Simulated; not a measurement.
# Which axis? Three views of Ti₃Sn

Ti₃Sn (space group Cmcm, No. 63); a = 5.693 Å, b = 10.382 Å and c = 4.692 Å. This is the relaxed structure, by PBEsol.

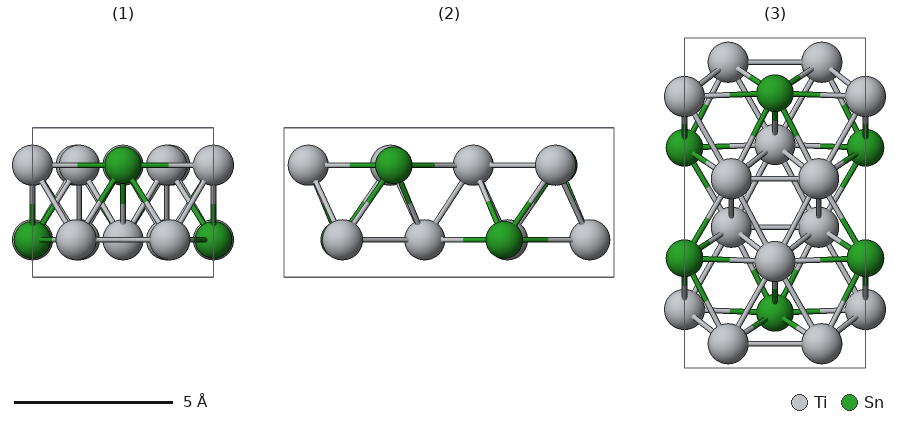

**Panel (1) looks down which axis?** Down b: its outline is spanned by a and c (5.69 by 4.69 Å), which the scale bar confirms.

**Panel (2) looks down which axis?** Down a: its outline is spanned by b and c (10.38 by 4.69 Å), which the scale bar confirms.

**Panel (3) looks down which axis?** Down c: its outline is spanned by a and b (5.69 by 10.38 Å), which the scale bar confirms.

Atoms that lie behind one another merge in such a view: the 20 balls drawn show at 12 places down a, 14 places down b and 20 places down c.

The run (cell relaxation, PBEsol, Ti3Sn, 8 atoms, k-mesh 8×8×8, cutoff 420 eV) took 93 s on 4 threads of Arm Neoverse V1, shared host.
